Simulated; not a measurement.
# Sr₃SnO: vibrational heat capacity

Sr₃SnO (space group Pm3̄m, No. 221), a = 5.025 Å. The phonons behind the curve were computed with LDA by density-functional perturbation theory on 2 × 2 × 2 wavevectors (a plane-wave cutoff of 420 eV and 8 × 8 × 8 k-points), at the computed lattice constants.

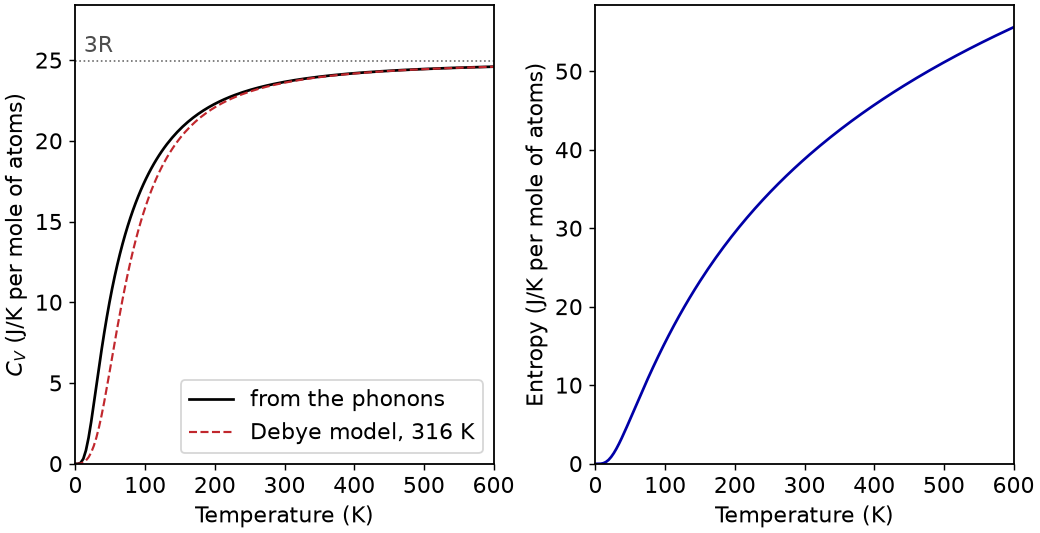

At 300 K the heat capacity is 23.7 J/K per mole of atoms, 95 % of the classical 3R = 24.9. Half of 3R is reached at 61 K and 90 % at 207 K. The highest phonon frequency is 360 cm⁻¹, which corresponds to 518 K: far below that temperature the stiffest modes are hardly excited. The dashed line is a Debye model with 316 K, taken from the second moment of the spectrum. It departs most near 45 K, where it is 4.4 J/K lower than the sum over the computed modes. The vibrational entropy at 300 K is 38.8 J/K per mole of atoms. The calculation is harmonic and at constant volume, so a measured heat capacity at constant pressure lies somewhat higher at high temperature.

Run time: 9.7 min on 4 threads of Intel Xeon at 2.50GHz (Skylake/Cascade Lake), shared host (DFPT phonons, LDA, Sr3SnO, 5 atoms, k-mesh 8×8×8, cutoff 420 eV, q-mesh 2×2×2).
